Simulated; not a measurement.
Single-point calculation, with input and output: Eu$_{2}$AuSi$_{3}$ (part 1 of 2)

The run: single-point calculation of Eu$_{2}$AuSi$_{3}$ (6 atoms in the cell). Method and program: DFT r2SCAN, scalar-relativistic, plane waves, PAW, spin-polarised.

The structure derives from a Materials Project entry. Figures and captions count atoms from 1; the log counts them from 0 in places.

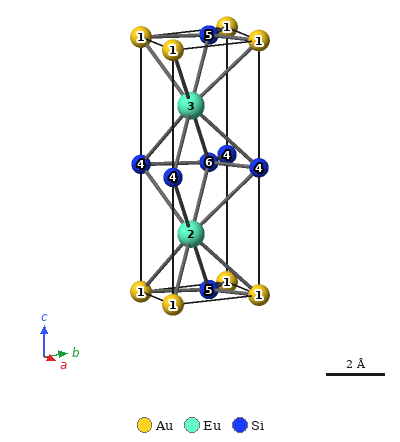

**Figure 1.** The structure (ball-and-stick view of the cell of the calculation, seen slightly off an axis; atoms are numbered from 1 in the order of the input). An atom can appear more than once, as a periodic image. Near neighbours in the periodic cell (some may lie outside the picture): Au has 6 Eu at 3.30 Å and 3 Si at 2.45 Å; Eu has 3 Au at 3.30 Å and 9 Si at 3.30 to 3.32 Å; Si has 6 Eu at 3.32 Å and 3 Si at 2.45 Å; Si has 3 Au at 2.45 Å and 6 Eu at 3.30 Å.

**Results in brief**

```csv
quantity,value
outcome,converged
space group (tolerance 0.01 Å),P-6m2 (187)
electrons treated,65
free energy,−32644.8624 eV
Fermi energy,10.973 eV
gap on the k-point mesh,none (metallic)
net moment of the cell,13.67 μB
integrated absolute moment,14.04 μB
pressure,−2.82 GPa
largest force (length of the vector),0.087 eV/Å
hardware,"8 threads of Intel Xeon @ 2.50GHz (Skylake/Cascade Lake), 32 GiB of memory available, shared host"
wall time,18 s (CPU time 2 min)
peak memory,1.1 GiB
```

The electronic state found may not be the lowest one. The program warns: the state was not tested for a lower one. Spin–orbit coupling is left out, which matters for Au.

**The input**
```yaml
crystal:
  lattice:
    - [4.23893619, 0.0, 0.0]
    - [-2.11946809, 3.67102642, 0.0]
    - [0.0, 0.0, 8.90351411]
  atoms:
    - { symbol: Au, position: [0.0, 0.0, 0.0] }
    - { symbol: Eu, position: [0.6666666667, 0.3333333333, 0.247867], spin: 7.0 }
    - { symbol: Eu, position: [0.6666666667, 0.3333333333, 0.752133], spin: 7.0 }
    - { symbol: Si, position: [0.0, 0.0, 0.5] }
    - { symbol: Si, position: [0.3333333333, 0.6666666667, 0.0] }
    - { symbol: Si, position: [0.3333333333, 0.6666666667, 0.5] }
basis:
  ecutwfc: 500
kpoints:
  mp_grid: { grid: [6, 6, 2] }
hamiltonian:
  xc: r2scan
scf:
  occupations: { method: gaussian, width: 0.1 }
  lower_state_search: "off"
output:
  forces: true
  stress: true
  eigenvalues: true
  populations: true
  hubbard: { sites: [{ species: Eu, l: f }] }
magnetization:
  spin_polarized: true
```

Launch command:
```bash
dft run input.yaml --threads 8 --pin off --max-ram 14336MiB --backend cpu --events-out ev --progress --plain --runs-dir out
```

**Log**
```
Eu: projections on atomic orbitals take those of the free atom [Kr 4d10] 4f7 5s2 5p6 5d0 6s2, of charge +0.00 (hamiltonian.pseudopotentials.projection_atoms); the dataset's partial waves leave at most 1.0e-3 of an orbital's norm unspanned inside its sphere
Engine: dft, x86_64-unknown-linux-gnu
Pseudopotentials: kind: paw
Pseudopotential: Au, paw, valence charge 19, recommended cutoff 500 eV (meta_gga), Au.paw
Pseudopotential: Eu, paw, valence charge 17, recommended cutoff 500 eV (meta_gga), Eu.paw
Pseudopotential: Si, paw, valence charge 4, recommended cutoff 500 eV (meta_gga), Si.paw
Functional definition: r2SCAN
  parameter k0 = 0.174
  parameter k1 = 0.065
  parameter a1 = 4.9479
  exchange = r2scan_x(k0 = k0, k1 = k1, a1 = a1)
  correlation = r2scan_c
Crystal: 6 atoms, lattice volume = 138.550 Å³
Basis set: ecut = 500 eV, 3519 PW (Γ), exchange–correlation on 128×128×288 points (64 copies of the dense FFT grid, shifted against one another)
Bands: 48, of which v1, the nominal top of the filled ones, is band 33 counted from 1 (32 counted from 0)
Symmetry: 12 space group operations
Space group: P-6m2 (ITA 187), of the structure as read, at distance tolerance 5.2e-5 Å
Magnetic group: BNS 187.209 (UNI 1439), of the structure as read, at distance tolerance 5.2e-5 Å
k-points: 14 of 72 (time reversal used)
Non-local potential: Au, projectors of the file, l = 0: 3, l = 1: 2, l = 2: 2, l = 3: 1
Non-local potential: Eu, projectors of the file, l = 0: 3, l = 1: 2, l = 2: 2, l = 3: 3
Non-local potential: Si, projectors of the file, l = 0: 2, l = 1: 2, l = 2: 2
PAW form: soft (Blöchl's): semilocal exchange-correlation on the pseudo side does not see the compensation charge
PAW frozen core: Au, regenerated for the run's functional (the file was generated under x = pbe(κ = 0.804, μ = 0.2195149727645171), c = pbe(β = 0.06672455060314922))
PAW frozen core: Eu, regenerated for the run's functional (the file was generated under x = pbe(κ = 0.804, μ = 0.2195149727645171), c = pbe(β = 0.06672455060314922))
PAW frozen core: Si, regenerated for the run's functional (the file was generated under x = pbe(κ = 0.804, μ = 0.2195149727645171), c = pbe(β = 0.06672455060314922))
PAW one-centre angular grid: Au, 590 points (default); XC on 160 Gauss nodes
PAW one-centre angular grid: Eu, 2702 points (default); XC on 160 Gauss nodes
PAW one-centre angular grid: Si, 302 points (default); XC on 160 Gauss nodes
Initial density: superposition of atomic densities (chi_scale 0.1, normalization cell, long waves kept (reshape's long-wave potential 0.61 eV rms))
Starting moments: Σ|m| = 14 μB on 2 of 6 sites
Initial wavefunctions: pseudopotential atomic-orbital guess
Functional: x = r2scan, c = r2scan; τ floored in thin density (d = 2e-4 eV/Å³)
```
